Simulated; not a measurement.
## Single-point calculation of CuI

The run: single-point calculation of CuI (F-43m, 2 atoms in the cell). Method and program: DFT PBE, scalar-relativistic, plane waves, PAW, no spin polarisation.

The structure derives from an entry of the Crystallography Open Database.

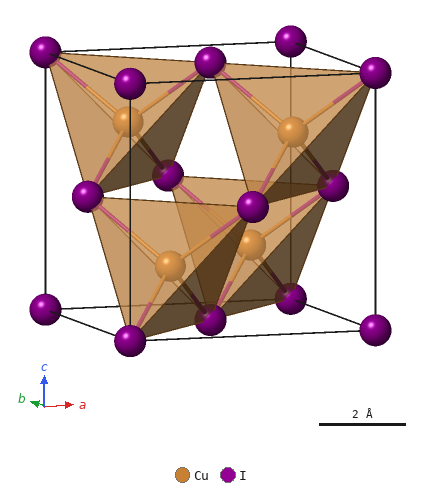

*The structure as given in the input (polyhedral view of the cell 4 times as large as that of the calculation, set on its symmetry axes, seen slightly off an axis; polyhedra are completed across the faces of the cell).*

## The input
```yaml
crystal:
  lattice:
    - [0.0, 3.0415715026, 3.0415715026]
    - [3.0415715026, 0.0, 3.0415715026]
    - [3.0415715026, 3.0415715026, 0.0]
  atoms:
    - { symbol: Cu, position: [0.75, 0.75, 0.75] }
    - { symbol: I, position: [0.0, 0.0, 0.0] }
basis:
  ecutwfc: 420
  ecutrho_ratio: 4
kpoints:
  mp_grid: { grid: [10, 10, 10] }
hamiltonian:
  xc: pbe
scf:
  occupations: { method: gaussian, width: 0.05 }
output:
  forces: true
  stress: true
  eigenvalues: true
```

Machine: 8 threads of Arm Neoverse V2, 24 GiB of memory available, shared host.

Command:
```bash
dft run input.yaml --threads 8 --pin off --max-ram 15360MiB --backend cpu --events-out ev --progress --plain --runs-dir out
```

## What the program printed
```
Engine: dft, aarch64-unknown-linux-gnu
Pseudopotentials: kind: paw
Pseudopotential: Cu, paw, valence charge 19, recommended cutoff 420 eV (normal), Cu.paw
Pseudopotential: I, paw, valence charge 17, recommended cutoff 420 eV (normal), I.paw
Functional definition: PBE
  parameter kappa = 0.804
  parameter beta = 0.06672455060314922
  exchange = pbe_x(kappa = kappa, mu = beta*pi^2/3)
  correlation = pbe_c(beta = beta)
Crystal: 2 atoms, lattice volume = 56.276 Å³
Basis set: ecut = 420 eV, 1067 PW (Γ), exchange–correlation on 60×60×60 points (8 copies of the dense FFT grid, shifted against one another)
Bands: 22, of which v1, the nominal top of the filled ones, is band 18 counted from 1 (17 counted from 0)
Symmetry: 24 space group operations
Space group: F-43m (ITA 216), of the structure as read, at distance tolerance 3.8e-5 Å
k-points: 47 of 1000 (time reversal used)
Non-local potential: Cu, projectors of the file, l = 0: 3, l = 1: 2, l = 2: 3, l = 3: 1
Non-local potential: I, projectors of the file, l = 0: 2, l = 1: 2, l = 2: 2, l = 3: 2
PAW form: soft (Blöchl's): semilocal exchange-correlation on the pseudo side does not see the compensation charge
PAW one-centre angular grid: Cu, 590 points (default); XC on 64 Gauss nodes
PAW one-centre angular grid: I, 590 points (default); XC on 64 Gauss nodes
Initial density: superposition of atomic densities (neutral atoms: chi_scale 0, normalization atom), corrected by the library's trained network
Initial wavefunctions: pseudopotential atomic-orbital guess
Functional: x = pbe(κ = 0.804, μ = 0.2195149727645171), c = pbe(β = 0.06672455060314922)
SCF iter   1: F=—  HF=-14138.366594 eV  |F-HF|=—  |Δ(HF+E_count)|=         —  Δρ=1.26e-3  dr2=7.41e-4  ethr=1.77e-3  ⟨swp⟩=6.2  Hψ=5096  notcnv=0
preconditioner: auto → none  [insulator: Δε(μ)=1.108 eV  Ē_g=8.920 eV  σ=0.050 eV  W_gap=1.00  n_scr=14 (ndim 8)  ℏωp=21.0 eV  f_vac=0.181  D(μ)=0.00/eV (n_scr^D=0)  ε∞_Penn≈6.5]
SCF iter   2: F=—  HF=-14138.366828 eV  |F-HF|=—  |Δ(HF+E_count)|=   2.35e-4  Δρ=2.18e-3  dr2=1.66e-3  ethr=2.06e-6  ⟨swp⟩=3.0  Hψ=2454  notcnv=0
SCF iter   3: F=—  HF=-14138.366468 eV  |F-HF|=—  |Δ(HF+E_count)|=   3.60e-4  Δρ=2.18e-4  dr2=2.28e-5  ethr=2.06e-6  ⟨swp⟩=2.0  Hψ=1824  notcnv=0
SCF iter   4: F=—  HF=-14138.366509 eV  |F-HF|=—  |Δ(HF+E_count)|=   4.06e-5  Δρ=6.36e-5  dr2=1.45e-6  ethr=6.33e-8  ⟨swp⟩=2.0  Hψ=1457  notcnv=0
SCF iter   5: F=—  HF=-14138.366515 eV  |F-HF|=—  |Δ(HF+E_count)|=   6.40e-6  Δρ=2.30e-5  dr2=2.87e-7  ethr=4.04e-9  ⟨swp⟩=2.0  Hψ=1630  notcnv=0
SCF iter   6: F=-14138.366516 eV  HF=-14138.366516 eV  |F-HF|=9.75e-9  |Δ(HF+E_count)|=   7.10e-7  Δρ=5.50e-6  dr2=1.10e-8  ethr=2.78e-10  ⟨swp⟩=7.0  Hψ=5029  notcnv=0
SCF 1 converged in 6 iterations: F = -14138.366516 eV  dr2 = 1.10e-8
  greatest PAW one-centre occupation: 1.000 electrons in one spin orbital (limit 2), on the Cu atom at site 0 (counted from 0), in its partial waves of l = 0
```

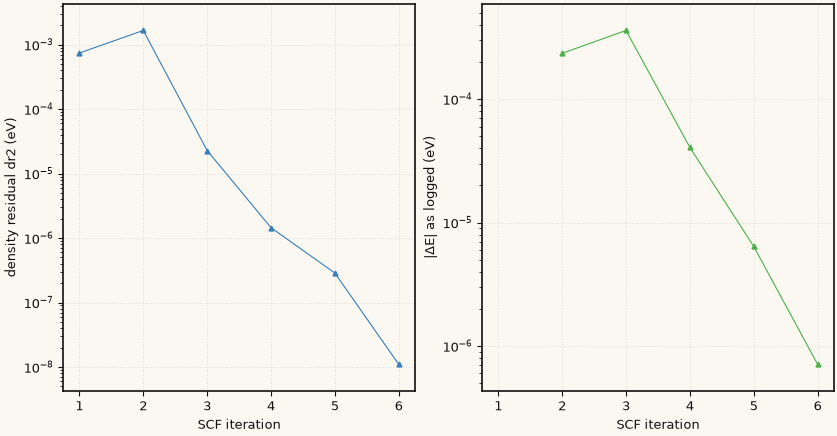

*Convergence of the self-consistent field: density residual dr2 and size of the energy change against the SCF iteration.*

The residual comes down, with one marked jump up, by a factor of about 2, at step 2.

```
SCF converged after 6 iterations
Free energy (F): -14138.366516 eV
Harris-Foulkes:  -14138.366516 eV  (|F-HF|=9.75e-9)
Internal energy: -14138.366516 eV  (E = F + TS)
E sigma→0 (E₀):  -14138.366516 eV
Fermi energy:    8.561332 eV
--- Per-component energies (eV) ---
  E_band       = -871.437586
  E_kinetic    = 489.273485
  E_local      = -7646.183741  (includes V_loc(G=0)·N_el)
  E_nonlocal   = 313.792808
  E_hartree    = 3552.766008
  E_xc         = -215.134463
  E_vxc        = -240.900268  (∫ρ·V_xc dr)
  E_paw        = -6492.504934  (= ΣΔE_a)
  E_vpaw       = -892.944965  (= ΣTr[D̂ρ^β])
  E_aug_tail   = 0.000271  (compensation charges beyond the density's cutoff)
  E_ewald      = -4140.375949
  E_smearing   = -0.000000  (= −TS)
  E_closure    = -0.000000  (closes the sum)
  Σ components = -14138.366516   (vs F -14138.366516, Δ=0.00e0)
--- Forces (eV/Å), atoms counted from 1 ---
  atom   1  Cu     0.00000000     0.00000000     0.00000000
  atom   2  I     -0.00000000     0.00000000     0.00000000
  max |Σ_I F_I| component: 2.02e-17 eV/Å
--- Stress (GPa, compression-positive) ---
       -0.081208      -0.000000      -0.000000
        0.000000      -0.081208       0.000000
        0.000000       0.000000      -0.081208
  P = ⅓ Tr σ = -0.0812 GPa (-0.812 kbar)
--- Band table (eV; the first three rows and the last of 47) ---
  k-point 0: bands = ["-103.4307", "-60.8449", "-60.8449", "-60.8449", "-37.7097", "-37.7097", "-37.7097", "-37.7052", "-37.7052", "-5.9658", "4.4047", "4.4047", "4.4047", "6.2038", "6.2038", "8.0121", "8.0121", "8.0121", "9.1080", "12.8986", "12.8986", "12.8986"]
  k-point 1: bands = ["-103.4307", "-60.8449", "-60.8449", "-60.8449", "-37.7097", "-37.7097", "-37.7097", "-37.7052", "-37.7052", "-5.9199", "4.2104", "4.4081", "4.4081", "6.1996", "6.1996", "7.5589", "7.9377", "7.9377", "9.6261", "12.8005", "13.0429", "13.0429"]
  k-point 2: bands = ["-103.4307", "-60.8449", "-60.8449", "-60.8449", "-37.7097", "-37.7096", "-37.7096", "-37.7051", "-37.7051", "-5.7950", "3.7098", "4.4155", "4.4155", "6.1940", "6.1940", "6.9904", "7.7559", "7.7559", "10.1633", "13.0495", "13.3386", "13.3386"]
  k-point 46: bands = ["-103.4307", "-60.8450", "-60.8450", "-60.8450", "-37.7097", "-37.7094", "-37.7091", "-37.7052", "-37.7050", "-5.2423", "2.8594", "3.6308", "4.2048", "6.1481", "6.1608", "6.2852", "6.4576", "6.7721", "12.2103", "12.2821", "14.5009", "14.7212"]
```

## Results in brief

| quantity | value |
| --- | --- |
| outcome | converged |
| space group (tolerance 0.01 Å) | F-43m (216) |
| electrons treated | 36 |
| free energy | −14138.3665 eV |
| Fermi energy | 8.561 eV |
| gap on the k-point mesh | 1.10 eV |
| pressure | −0.08 GPa |
| largest force (length of the vector) | under 0.001 eV/Å |
| wall time | 1.2 s (CPU time 5 s) |
| peak memory | 0.43 GiB |
